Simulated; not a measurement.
Molecular dynamics, with input and output: CH$_{5}$BrGeO (part 1 of 2)

- system: CH$_{5}$BrGeO
- method: RKS revPBE-d4/6-31G*

The geometry comes from this level: PBE0-D4/def2-TZVP. Figures and captions count atoms from 1; the log counts them from 0 in places.

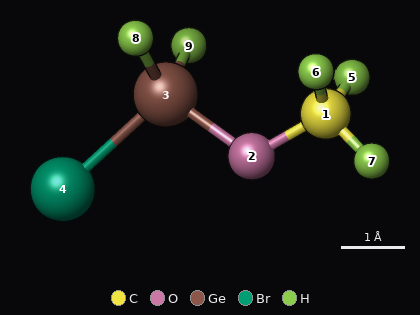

*The starting structure (ball-and-stick view, seen at a tilt; atoms are numbered from 1 in the order of the input). Sticks mark near contacts.*

Input:
```yaml
crystal:
  periodic: [false, false, false]
  atoms:
    - {symbol: C, position_ang: [0.511710, 1.324184, 0.215358]}
    - {symbol: O, position_ang: [0.742399, -0.054982, 0.399934]}
    - {symbol: Ge, position_ang: [-0.480229, -1.175891, -0.217004]}
    - {symbol: Br, position_ang: [0.328032, -3.256242, 0.284394]}
    - {symbol: H, position_ang: [0.442924, 1.594951, -0.846467]}
    - {symbol: H, position_ang: [-0.402429, 1.663265, 0.720202]}
    - {symbol: H, position_ang: [1.357229, 1.862370, 0.648162]}
    - {symbol: H, position_ang: [-1.811620, -0.965274, 0.521736]}
    - {symbol: H, position_ang: [-0.599415, -1.038780, -1.743414]}
basis:
  gaussian: {orbitals: "6-31G*"}
hamiltonian: {xc: {name: revPBE}, dispersion: d4}
md: {timestep: 0.5 fs, n_steps: 20, ensemble: nve, temperature: 300, initial_velocities: maxwell_boltzmann, seed: 405}
```

Run on 4 threads of AMD EPYC, 23 GiB of memory available, shared host.

Run as:
```bash
dft run in.yaml --threads 4 --pin off --events-out ev --progress --plain --max-ram 10444MiB
```

The program's output:
```
Functional definition: revPBE
  name "revPBE"
  cite "Zhang & Yang, Phys. Rev. Lett. 80, 890 (1998) doi:10.1103/PhysRevLett.80.890"
  cite "Perdew, Burke & Ernzerhof, Phys. Rev. Lett. 77, 3865 (1996) doi:10.1103/PhysRevLett.77.3865"
  parameter kappa = 1.245
  parameter beta = 0.06672455060314922
  exchange = pbe_x(kappa = kappa, mu = beta*pi^2/3)
  correlation = pbe_c(beta = beta)
1243 factors; their error is unknown
mean field evaluation 1: about -129698.3927 eV, gradient 5.4e1 eV
mean field evaluation 2: about -129617.8593 eV, gradient 1.7e2 eV
mean field evaluation 4: about -129703.7937 eV, gradient 1.1e1 eV
mean field evaluation 8: about -129704.0295 eV, gradient 2.7e-1 eV
mean field evaluation 16: about -129703.9871 eV, gradient 4.2e-4 eV
mean field -129703.98706654 eV, -4766.5336081751 hartree, gradient 2.2e-5 eV, S^2 0.000000; 0 other end points of the search recorded, 0 dependent functions left out
the calculation of the forces begins
reference -129703.98710963 eV, -4766.5336097586 hartree; 43, 43 occupied and 67, 67 virtual orbitals, 1243 factors
md step     0: t =     0.00 fs  T =   300.0 K  F+E_penalty+E_count = -129704.50570457 eV  E_kin = 0.271446 eV  conserved = -129704.23425857 eV  (28 SCF iters)
these checks for a lower state are left out or cut short: starts, cluster_reference, orbital_swaps, neighbouring_geometries, increment
1243 factors; their error is unknown
mean field -129703.98024318 eV, -4766.5333574214 hartree, gradient 1.3e-5 eV, S^2 0.000000; 0 other end points of the search recorded, 0 dependent functions left out
[... from here on the field's lines of each further geometry are left out, up to the last ...]
md step     1: t =     0.50 fs  T =   292.0 K  F+E_penalty+E_count = -129704.49826828 eV  E_kin = 0.264248 eV  conserved = -129704.23402035 eV  (30 SCF iters, 3 dispersion substeps)
md step     2: t =     1.00 fs  T =   274.5 K  F+E_penalty+E_count = -129704.48197003 eV  E_kin = 0.248332 eV  conserved = -129704.23363787 eV  (30 SCF iters, 3 dispersion substeps)
md step     3: t =     1.50 fs  T =   253.6 K  F+E_penalty+E_count = -129704.46271045 eV  E_kin = 0.229460 eV  conserved = -129704.23325061 eV  (30 SCF iters, 3 dispersion substeps)
md step     4: t =     2.00 fs  T =   235.9 K  F+E_penalty+E_count = -129704.44643261 eV  E_kin = 0.213428 eV  conserved = -129704.23300472 eV  (30 SCF iters, 3 dispersion substeps)
md step     5: t =     2.50 fs  T =   225.4 K  F+E_penalty+E_count = -129704.43689920 eV  E_kin = 0.203917 eV  conserved = -129704.23298196 eV  (30 SCF iters, 3 dispersion substeps)
md step     6: t =     3.00 fs  T =   222.5 K  F+E_penalty+E_count = -129704.43444743 eV  E_kin = 0.201289 eV  conserved = -129704.23315874 eV  (30 SCF iters, 3 dispersion substeps)
md step     7: t =     3.50 fs  T =   224.3 K  F+E_penalty+E_count = -129704.43633633 eV  E_kin = 0.202913 eV  conserved = -129704.23342302 eV  (30 SCF iters, 3 dispersion substeps)
md step     8: t =     4.00 fs  T =   226.3 K  F+E_penalty+E_count = -129704.43841970 eV  E_kin = 0.204778 eV  conserved = -129704.23364156 eV  (30 SCF iters, 3 dispersion substeps)
md step     9: t =     4.50 fs  T =   224.9 K  F+E_penalty+E_count = -129704.43717762 eV  E_kin = 0.203453 eV  conserved = -129704.23372450 eV  (30 SCF iters, 3 dispersion substeps)
md step    10: t =     5.00 fs  T =   218.3 K  F+E_penalty+E_count = -129704.43113374 eV  E_kin = 0.197481 eV  conserved = -129704.23365257 eV  (30 SCF iters, 3 dispersion substeps)
md step    11: t =     5.50 fs  T =   207.5 K  F+E_penalty+E_count = -129704.42121310 eV  E_kin = 0.187747 eV  conserved = -129704.23346629 eV  (30 SCF iters, 3 dispersion substeps)
md step    12: t =     6.00 fs  T =   195.6 K  F+E_penalty+E_count = -129704.41017520 eV  E_kin = 0.176941 eV  conserved = -129704.23323467 eV  (30 SCF iters, 3 dispersion substeps)
md step    13: t =     6.50 fs  T =   186.3 K  F+E_penalty+E_count = -129704.40156257 eV  E_kin = 0.168534 eV  conserved = -129704.23302811 eV  (30 SCF iters, 3 dispersion substeps)
md step    14: t =     7.00 fs  T =   183.1 K  F+E_penalty+E_count = -129704.39859059 eV  E_kin = 0.165689 eV  conserved = -129704.23290174 eV  (30 SCF iters, 3 dispersion substeps)
md step    15: t =     7.50 fs  T =   188.3 K  F+E_penalty+E_count = -129704.40325502 eV  E_kin = 0.170366 eV  conserved = -129704.23288949 eV  (30 SCF iters, 3 dispersion substeps)
md step    16: t =     8.00 fs  T =   202.0 K  F+E_penalty+E_count = -129704.41577605 eV  E_kin = 0.182774 eV  conserved = -129704.23300249 eV  (29 SCF iters, 3 dispersion substeps)
md step    17: t =     8.50 fs  T =   222.3 K  F+E_penalty+E_count = -129704.43440998 eV  E_kin = 0.201180 eV  conserved = -129704.23323010 eV  (30 SCF iters, 3 dispersion substeps)
md step    18: t =     9.00 fs  T =   245.4 K  F+E_penalty+E_count = -129704.45562573 eV  E_kin = 0.222086 eV  conserved = -129704.23353942 eV  (27 SCF iters, 3 dispersion substeps)
md step    19: t =     9.50 fs  T =   266.1 K  F+E_penalty+E_count = -129704.47464740 eV  E_kin = 0.240772 eV  conserved = -129704.23387527 eV  (30 SCF iters, 3 dispersion substeps)
the calculation of the forces begins
reference -129703.97663653 eV, -4766.5332248794 hartree; 43, 43 occupied and 67, 67 virtual orbitals, 1243 factors
1243 factors; their error is unknown
mean field evaluation 192: about -129703.9766 eV, gradient 2.0e-2 eV
mean field -129703.97659301 eV, -4766.5332232802 hartree, gradient 1.7e-5 eV, S^2 0.000000; 1 other end points of the search recorded, 0 dependent functions left out
the calculation of the forces begins
reference -129703.97663653 eV, -4766.5332248794 hartree; 43, 43 occupied and 67, 67 virtual orbitals, 1243 factors
md step    20: t =    10.00 fs  T =   278.7 K  F+E_penalty+E_count = -129704.48635422 eV  E_kin = 0.252191 eV  conserved = -129704.23416287 eV  (29 SCF iters, 3 dispersion substeps)
```

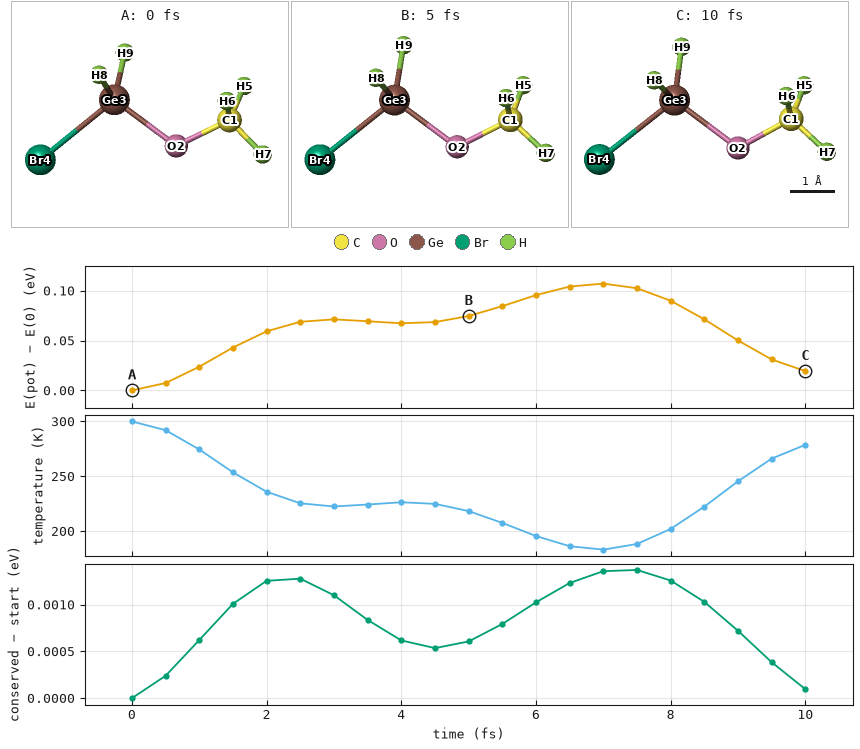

*Frames of the molecular dynamics (ball-and-stick, seen at a tilt) above the curves, on which the letters mark them.*

The trajectory kept here has 21 frames over 10 fs. The temperature starts at 300 K, ranges from 183 to 300 K and averages 218 K over the second half. The potential energy ends 0.019 eV above its first value. The conserved quantity stays within 0.0014 eV. After an unweighted best fit of the last frame on the first, the root-mean-square displacement is 0.09 Å.

```
Total energy: -129704.48639774 eV, -4766.5519582584 hartree
Atom 0 at     0.483856     1.377916     0.199248 Å, force    -0.570042    -0.025240     0.044319 eV/Å
Atom 1 at     0.779438    -0.017477     0.431036 Å, force    -0.053668     0.081298    -0.184214 eV/Å
Atom 2 at    -0.468749    -1.177175    -0.219842 Å, force    -0.566572     0.443408     0.717581 eV/Å
Atom 3 at     0.318732    -3.270949     0.282601 Å, force     0.324080    -0.444526    -0.033796 eV/Å
Atom 4 at     0.431833     1.594602    -0.888127 Å, force     0.059672     0.128349     0.057142 eV/Å
Atom 5 at    -0.503768     1.681792     0.658110 Å, force     0.579278    -0.108149    -0.164103 eV/Å
Atom 6 at     1.292891     1.995202     0.649254 Å, force    -0.193989    -0.315059    -0.074943 eV/Å
Atom 7 at    -1.779409    -1.086055     0.655599 Å, force     0.204727     0.159638    -0.214987 eV/Å
Atom 8 at    -0.800759    -1.046188    -1.729663 Å, force     0.216514     0.080281    -0.146999 eV/Å
Dipole moment:    -0.292076     0.472026    -0.232104 e Å
```

Trajectory as extended XYZ (Å, eV, eV/Å), 21 frames, from step=0 to step=20:
```
9
Properties=species:S:1:pos:R:3:forces:R:3 step=0 time_fs=0.0 energy=-129704.50571 temperature=300.0
C     0.5117    1.3242    0.2154   -0.1763   0.2568  -0.1069
O     0.7424   -0.0550    0.3999    0.8712  -0.2374   0.4840
Ge   -0.4802   -1.1759   -0.2170   -0.4686  -0.0317  -0.2501
Br    0.3280   -3.2562    0.2844    0.1814  -0.4996   0.1136
H     0.4429    1.5950   -0.8465   -0.0274   0.1465  -0.3846
H    -0.4024    1.6633    0.7202   -0.3304   0.1710   0.1777
H     1.3572    1.8624    0.6482    0.3166   0.1851   0.1627
H    -1.8116   -0.9653    0.5217   -0.3159   0.0126   0.1496
H    -0.5994   -1.0388   -1.7434   -0.0505  -0.0032  -0.3461
9
Properties=species:S:1:pos:R:3:forces:R:3 step=1 time_fs=0.5 energy=-129704.49827 temperature=292.0
C     0.5110    1.3269    0.2157   -0.1663  -0.0172  -0.3591
O     0.7433   -0.0527    0.4010    0.8596  -0.2904   0.4737
Ge   -0.4794   -1.1760   -0.2169   -0.4831   0.0192  -0.4870
Br    0.3275   -3.2568    0.2843    0.1918  -0.4991   0.1056
H     0.4407    1.5905   -0.8448   -0.0145   0.1864  -0.4811
H    -0.3983    1.6585    0.7096   -0.6409   0.2876   0.3660
H     1.3458    1.8674    0.6437    0.5711   0.3135   0.2919
H    -1.8089   -0.9727    0.5295   -0.3053   0.0206   0.1365
H    -0.6137   -1.0381   -1.7609   -0.0123  -0.0207  -0.0465
9
Properties=species:S:1:pos:R:3:forces:R:3 step=2 time_fs=1.0 energy=-129704.48197 temperature=274.5
C     0.5102    1.3296    0.2160   -0.1493  -0.2553  -0.6015
O     0.7443   -0.0505    0.4022    0.8446  -0.3320   0.4618
Ge   -0.4786   -1.1762   -0.2167   -0.5115   0.0683  -0.6956
Br    0.3270   -3.2574    0.2842    0.2022  -0.4983   0.0978
H     0.4385    1.5865   -0.8442    0.0005   0.2161  -0.5397
H    -0.3958    1.6544    0.6999   -0.9148   0.3883   0.5297
H     1.3357    1.8732    0.6400    0.7829   0.4213   0.4002
H    -1.8069   -0.9801    0.5375   -0.2825   0.0275   0.1163
H    -0.6280   -1.0374   -1.7786    0.0279  -0.0359   0.2311
9
Properties=species:S:1:pos:R:3:forces:R:3 step=3 time_fs=1.5 energy=-129704.46271 temperature=253.6
C     0.5095    1.3322    0.2162   -0.1353  -0.4298  -0.8072
O     0.7454   -0.0484    0.4034    0.8263  -0.3608   0.4479
Ge   -0.4779   -1.1763   -0.2166   -0.5520   0.1141  -0.8693
Br    0.3264   -3.2581    0.2841    0.2124  -0.4974   0.0900
H     0.4362    1.5830   -0.8450    0.0176   0.2352  -0.5553
H    -0.3954    1.6512    0.6914   -1.1158   0.4615   0.6503
H     1.3274    1.8799    0.6372    0.9264   0.4916   0.4747
H    -1.8056   -0.9874    0.5459   -0.2485   0.0338   0.0898
H    -0.6422   -1.0369   -1.7957    0.0689  -0.0482   0.4790
9
Properties=species:S:1:pos:R:3:forces:R:3 step=4 time_fs=2.0 energy=-129704.44643 temperature=235.9
C     0.5086    1.3347    0.2162   -0.1355  -0.5187  -0.9524
O     0.7467   -0.0463    0.4046    0.8045  -0.3759   0.4316
Ge   -0.4771   -1.1764   -0.2166   -0.6019   0.1559  -1.0053
Br    0.3259   -3.2587    0.2840    0.2224  -0.4964   0.0824
H     0.4340    1.5801   -0.8470    0.0363   0.2439  -0.5267
H    -0.3977    1.6491    0.6845   -1.2131   0.4985   0.7134
H     1.3214    1.8879    0.6355    0.9829   0.5106   0.5061
H    -1.8049   -0.9946    0.5544   -0.2050   0.0397   0.0581
H    -0.6563   -1.0364   -1.8116    0.1095  -0.0576   0.6928
9
Properties=species:S:1:pos:R:3:forces:R:3 step=5 time_fs=2.5 energy=-129704.43690 temperature=225.4
C     0.5078    1.3372    0.2161   -0.1590  -0.5125  -1.0230
O     0.7481   -0.0442    0.4060    0.7791  -0.3772   0.4128
Ge   -0.4764   -1.1765   -0.2165   -0.6585   0.1931  -1.1036
Br    0.3254   -3.2594    0.2839    0.2322  -0.4951   0.0750
H     0.4319    1.5778   -0.8504    0.0559   0.2433  -0.4576
H    -0.4029    1.6482    0.6793   -1.1897   0.4952   0.7123
H     1.3178    1.8971    0.6351    0.9455   0.4716   0.4905
H    -1.8046   -1.0018    0.5631   -0.1541   0.0455   0.0224
H    -0.6701   -1.0361   -1.8259    0.1486  -0.0640   0.8712
```

Time and hardware: the run behind this (9 atoms in its input) took 21 s of wall time on 4 threads of AMD EPYC 7B13. The machine was shared, so the time is rough. The program was a development build.
